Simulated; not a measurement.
C₂H₆: single-point calculation

C₂H₆, computed with RHF-CCSD(T), frozen core/def2-TZVPP.

The geometry comes from this level: PBE0-D4/def2-TZVP.

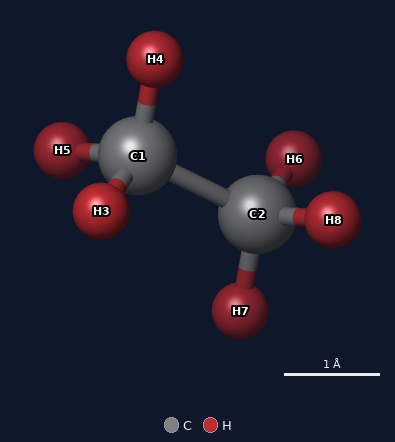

*The structure as given in the input (ball-and-stick view, seen at a tilt; atoms are numbered from 1 in the order of the input).*

Bond lengths as drawn: C–C 1.52 Å and C–H 1.09 Å.

The input
```yaml
crystal:
  periodic: [false, false, false]
  atoms:
    - {symbol: C, position_ang: [-0.524650, 0.138462, -0.768101]}
    - {symbol: C, position_ang: [0.199577, 0.096190, 0.566077]}
    - {symbol: H, position_ang: [0.008246, -0.436146, -1.529536]}
    - {symbol: H, position_ang: [-1.531911, -0.277496, -0.688473]}
    - {symbol: H, position_ang: [-0.620860, 1.162323, -1.137409]}
    - {symbol: H, position_ang: [-0.333317, 0.670801, 1.327510]}
    - {symbol: H, position_ang: [1.206839, 0.512144, 0.486448]}
    - {symbol: H, position_ang: [0.295783, -0.927671, 0.935387]}
basis:
  gaussian: {orbitals: def2-TZVPP}
correlation: {method: ccsd_t}
```

Run as:
```bash
dft run in.yaml --threads 2 --pin off --events-out ev --progress --plain --max-ram 4352MiB
```

The program's output
```
Functional definition: HF
  name "HF"
  cite "Fock, Z. Phys. 61, 126 (1930) doi:10.1007/BF01340294"
  parent pbe
  exchange = exact_x
  correlation = 0
824 factors; integrals over basis functions are off by at most 1.1e-3 eV
mean field evaluation 1: about -2154.8516 eV, gradient 2.8e1 eV
mean field evaluation 2: about -2154.8536 eV, gradient 2.8e1 eV
mean field evaluation 4: about -2156.7998 eV, gradient 2.4e0 eV
mean field evaluation 8: about -2156.8219 eV, gradient 3.5e-4 eV
mean field evaluation 16: about -2156.8214 eV, gradient 2.7e-1 eV
mean field -2156.82190656 eV, -79.2617431198 hartree, gradient 1.3e-6 eV, S^2 0.000000; 0 other end points of the search recorded, 0 dependent functions left out
2 core orbitals not correlated: weight in the atoms' cores, before any rotation towards them, 1.000 or more for the frozen orbitals, at most 0.000 for the correlated occupied ones
reference -2156.82190656 eV, -79.2617431198 hartree; 7, 7 occupied and 137, 137 virtual orbitals, 824 factors
second order -10.04159064 eV of doubles, -0.00000000 eV of singles
cycle   1  -10.61247503 eV  change   -5.7e-1 eV  update   5.7e-2
cycle   2  -10.86639585 eV  change   -2.5e-1 eV  update   1.6e-2
cycle   3  -10.89449835 eV  change   -2.8e-2 eV  update   5.0e-3
cycle   4  -10.89434495 eV  change    1.5e-4 eV  update   1.2e-3
cycle   5  -10.89445016 eV  change   -1.1e-4 eV  update   2.6e-4
cycle   6  -10.89448446 eV  change   -3.4e-5 eV  update   7.5e-5
cycle   7  -10.89448833 eV  change   -3.9e-6 eV  update   1.7e-5
```

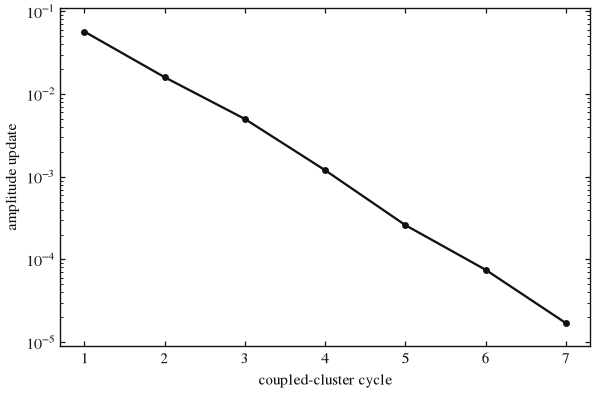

*Convergence of the coupled-cluster equations: amplitude update against the coupled-cluster cycle.*

The residual falls at every step.

```
perturbative correction -0.36280972 eV, -0.0133330112 hartree
Total energy: -2168.07920461 eV, -79.6754411927 hartree
```

Results in brief

- outcome: converged
- total energy: −2168.0792 eV
- mean-field energy: −2156.8219 eV
- CCSD correlation: −10.8945 eV
- (T) correction: −0.3628 eV
- T1 diagnostic: 0.008
- SCF solution under orbital rotations: stable
- hardware: 2 threads of Arm Neoverse V1, 23 GiB of memory available, shared host
- wall time: 5 s (CPU time 9.4 s)
- peak memory: 0.66 GiB
